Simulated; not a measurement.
# Anharmonic phonons and stability of RbBr (Fm-3m), part 3 of 3

Aim: the vibrations and stability of RbBr with thermal and zero-point motion included.

DFT PBE, scalar-relativistic, plane waves, PAW; PAW set soft_1.

So far. Step 2 (A first coarse run): The start is under 1.0 GPa at this level and looks like an insulator or semiconductor on this mesh. Step 4 (Relaxing to small residual forces and stress): The residual pressure is 0.0050 GPa, small enough for phonons. The relaxed cell has a = 7.017 Å (conventional setting).

The database entry behind the starting cell differs from later determinations by our own check (about 0.5 % short), so it need not match the best structure at ambient conditions.

## Step 6: Self-consistent phonons (continued)

400 K; each column in its own order of rank; one wavevector of each set of like ones; translations left out; no LO-TO term. Modes at 400K, by row:

| q1 | q2 | q3 | rank | harmonic (cm⁻¹) | gaussian (cm⁻¹) | gaussian error (cm⁻¹) | hessian (cm⁻¹) | hessian error (cm⁻¹) | path integral (cm⁻¹) | path integral error (cm⁻¹) |
| --- | --- | --- | --- | --- | --- | --- | --- | --- | --- | --- |
| 0 | 0 | 0 | 1 | 76.2 | 83.6 | 0.1 | 75.2 | 0.2 | 74.7 | 0.5 |
| 0 | 0 | 0 | 2 | 76.2 | 83.6 | 0.1 | 75.2 | 0.2 | 74.7 | 0.5 |
| 0 | 0 | 0 | 3 | 76.2 | 83.6 | 0.1 | 75.2 | 0.2 | 74.7 | 0.5 |
| 0 | 0 | 0.5 | 1 | 55.8 | 60.7 | 0 | 54 | 0.2 | 53.5 | 0.3 |
| 0 | 0 | 0.5 | 2 | 55.8 | 60.7 | 0 | 54 | 0.2 | 53.5 | 0.3 |
| 0 | 0 | 0.5 | 3 | 60.3 | 65.1 | 0.2 | 58.1 | 0.3 | 57.2 | 0.4 |
| 0 | 0 | 0.5 | 4 | 60.3 | 65.1 | 0.2 | 58.1 | 0.3 | 57.2 | 0.4 |
| 0 | 0 | 0.5 | 5 | 83.3 | 86.8 | 0.2 | 82.1 | 0.3 | 82 | 0.3 |
| 0 | 0 | 0.5 | 6 | 87.1 | 90 | 0.1 | 85.5 | 0.2 | 84.8 | 0.5 |
| 0 | 0.5 | 0.5 | 1 | 32.9 | 31.2 | 0.1 | 31 | 0.1 | 30.6 | 0.3 |
| 0 | 0.5 | 0.5 | 2 | 32.9 | 31.2 | 0.1 | 31 | 0.1 | 30.6 | 0.3 |
| 0 | 0.5 | 0.5 | 3 | 59.5 | 57.9 | 0.1 | 57.7 | 0.1 | 57.3 | 0.2 |
| 0 | 0.5 | 0.5 | 4 | 78.3 | 86.5 | 0.1 | 78.7 | 0.2 | 78.6 | 0.3 |
| 0 | 0.5 | 0.5 | 5 | 78.3 | 86.5 | 0.1 | 78.7 | 0.2 | 78.6 | 0.3 |
| 0 | 0.5 | 0.5 | 6 | 81.4 | 90.1 | 0.2 | 82.8 | 0.3 | 81.9 | 0.7 |

500 K; each column in its own order of rank; one wavevector of each set of like ones; translations left out; no LO-TO term. Modes at 500K, by row:

| q1 | q2 | q3 | rank | harmonic (cm⁻¹) | gaussian (cm⁻¹) | gaussian error (cm⁻¹) | hessian (cm⁻¹) | hessian error (cm⁻¹) | path integral (cm⁻¹) | path integral error (cm⁻¹) |
| --- | --- | --- | --- | --- | --- | --- | --- | --- | --- | --- |
| 0 | 0 | 0 | 1 | 76.2 | 85.1 | 0.3 | 74.9 | 0.7 | 74.3 | 0.5 |
| 0 | 0 | 0 | 2 | 76.2 | 85.1 | 0.3 | 74.9 | 0.7 | 74.3 | 0.5 |
| 0 | 0 | 0 | 3 | 76.2 | 85.1 | 0.3 | 74.9 | 0.7 | 74.3 | 0.5 |
| 0 | 0 | 0.5 | 1 | 55.8 | 61.6 | 0.1 | 53.6 | 0.6 | 53 | 0.5 |
| 0 | 0 | 0.5 | 2 | 55.8 | 61.6 | 0.1 | 53.6 | 0.6 | 53 | 0.5 |
| 0 | 0 | 0.5 | 3 | 60.3 | 66 | 0.4 | 57.7 | 0.9 | 56.9 | 0.4 |
| 0 | 0 | 0.5 | 4 | 60.3 | 66 | 0.4 | 57.7 | 0.9 | 56.9 | 0.4 |
| 0 | 0 | 0.5 | 5 | 83.3 | 87.6 | 0.4 | 82 | 0.5 | 82 | 0.5 |
| 0 | 0 | 0.5 | 6 | 87.1 | 90.5 | 0.2 | 85.2 | 0.5 | 84.6 | 1 |
| 0 | 0.5 | 0.5 | 1 | 32.9 | 30.9 | 0.2 | 30.7 | 0.2 | 30.1 | 0.5 |
| 0 | 0.5 | 0.5 | 2 | 32.9 | 30.9 | 0.2 | 30.7 | 0.2 | 30.1 | 0.5 |
| 0 | 0.5 | 0.5 | 3 | 59.5 | 57.6 | 0.2 | 57.4 | 0.2 | 56.8 | 0.5 |
| 0 | 0.5 | 0.5 | 4 | 78.3 | 88.1 | 0.3 | 78.8 | 0.6 | 78.3 | 0.5 |
| 0 | 0.5 | 0.5 | 5 | 78.3 | 88.1 | 0.3 | 78.8 | 0.6 | 78.3 | 0.5 |
| 0 | 0.5 | 0.5 | 6 | 81.4 | 91.8 | 0.3 | 83 | 0.5 | 82.5 | 0.9 |

By temperature, by row:

| T (K) | verdict | pressure (GPa) | error (GPa) | vibrational free energy (eV/cell) | entropy (J/mol-cell/K) | free energy beyond the Gaussian (eV/cell) | mean-square displacement of the first Rb, sum over three axes, rings (Å²) | rings doubtful |
| --- | --- | --- | --- | --- | --- | --- | --- | --- |
| 50 | stable | 0.1034 | 0.0016 | 0.01807 | 25.49 | -9.48e-5 | 0.01523 | false |
| 200 | stable | 0.2839 | 0.0074 | -0.07493 | 83.21 | -0.00151 | 0.05301 | false |
| 400 | stable | 0.5184 | 0.0086 | -0.2833 | 114.2 | -0.0058 | 0.1109 | false |
| 500 | stable | 0.6279 | 0.011 | -0.4071 | 124.2 | -0.00828 | 0.1425 | false |

Table of lowest frequency on the supercell's wavevectors (translations apart) by temperature:

| temperature (K) | harmonic (cm⁻¹) | gaussian (cm⁻¹) | hessian (cm⁻¹) | path integral (cm⁻¹) |
| --- | --- | --- | --- | --- |
| 50 | 32.9 | 32.6 | 32.6 | 32.6 |
| 200 | 32.9 | 32.0 | 31.9 | 31.9 |
| 400 | 32.9 | 31.2 | 31.0 | 30.6 |
| 500 | 32.9 | 30.9 | 30.7 | 30.1 |

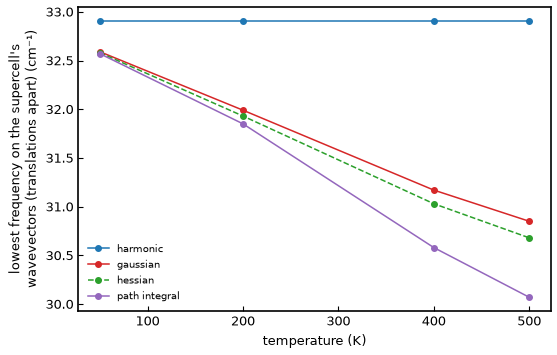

Lowest frequency on the supercell's wavevectors (translations apart), plotted against temperature.

Free-energy Hessian at 500 K, interpolated by phonopy, no LO-TO term. Phonon branches along the path, in cm⁻¹:

| point | branch 1 | branch 2 | branch 3 | branch 4 | branch 5 | branch 6 |
| --- | --- | --- | --- | --- | --- | --- |
| Γ | 0 | 0 | 0 | 75 | 75 | 75 |
| X | 31 | 31 | 57 | 79 | 79 | 83 |
| U | 39 | 53 | 53 | 71 | 80 | 83 |
| jump to K | 39 | 53 | 54 | 71 | 80 | 83 |
| Γ | 0 | 0 | 0 | 75 | 75 | 75 |
| L | 54 | 54 | 58 | 58 | 82 | 85 |
| W | 48 | 48 | 61 | 62 | 82 | 82 |
| X | 31 | 31 | 57 | 79 | 79 | 83 |

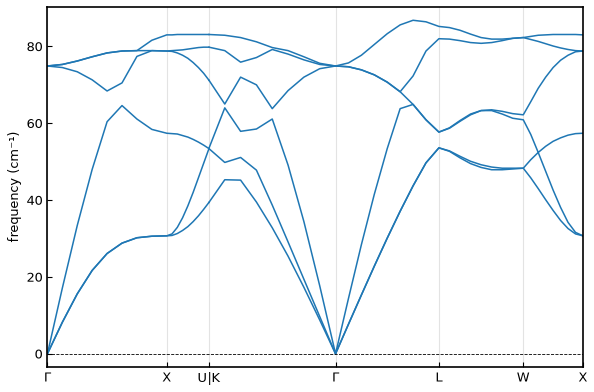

Phonon branches along the path.

The lowest frequency on the supercell's wavevectors (translations apart) is 32.9 cm⁻¹ at 200 K (harmonic); 32.0 cm⁻¹ at 200 K (gaussian); 31.9 cm⁻¹ at 200 K (hessian). On this path the spectrum ends at 86.8 cm⁻¹ (between Γ and L).

## Step 7: Outcome

```
50 K  : stable; softest mode 32.6 cm⁻¹ (harmonic 32.9); pressure 0.103 GPa
200 K : stable; softest mode 31.9 cm⁻¹ (harmonic 32.9); pressure 0.284 GPa
400 K : stable; softest mode 31.0 cm⁻¹ (harmonic 32.9); pressure 0.518 GPa
500 K : stable; softest mode 30.7 cm⁻¹ (harmonic 32.9); pressure 0.628 GPa
```

**Reading.** At fixed cell RbBr is judged stable at 50 K, stable at 200 K, stable at 400 K and stable at 500 K. The crystal is harmonically stable on these wavevectors; at fixed cell its lowest frequency is 32.9 cm⁻¹ in the harmonic picture and 30.7 cm⁻¹ from the free energy at 500 K. At 500 K the largest relative shift among harmonically stable modes above 20 cm⁻¹ that exceeds three times its error is at q = (0, 0.5, 0.5): 32.9 cm⁻¹ becomes 30.7 ± 0.2 cm⁻¹, matching modes by rank. The pressure column includes 0.0063 GPa of the lattice at rest on the supercell's coarser k-mesh; in the Gaussian the ions' motion adds +0.62 GPa at 500 K, from the supercell's own modes alone. The cell is held fixed, the 16-atom supercell samples only its own wavevectors, and LO–TO splitting and linewidths are not included; the verdicts are statistical. The cell of these runs is 7 % larger in volume than the database cell; frequencies and all that rests on them shift with it.

Measured cost of this study's runs, whether or not they are used above (PBE, RbBr), all on 8 threads of Arm Neoverse V1, shared host:

| run | atoms | k-mesh | cutoff | supercell | runs | wall time |
| --- | --- | --- | --- | --- | --- | --- |
| SCF | 2 | 4×4×4 | 420 eV | – | 1 | 0.29 s |
| cell relaxation | 2 | 6×6×6 | 420 eV | – | 2 | 0.68 to 1.5 s each |
| phonons and self-consistent phonons (ended with an error) | 2 | 4×4×4 | – | – | 1 | 0.03 s |
| finite-displacement phonons and self-consistent phonons | 2 in the unit cell | 4×4×4 | 420 eV | 2×2×2 | 1 | 2.7 min |

[Logs are printed without paths, hosts, clocks, repeated set-up lines and the standing remarks that a program may print on its own settings, such as how far it seeks lower states.]

[Hosts, paths, dates, database ids (printed as entryN), source tags and the programs' standing remarks are cut or masked in the printed files.]

[A step with changed settings may run another functional than the one named; its input shows which.]
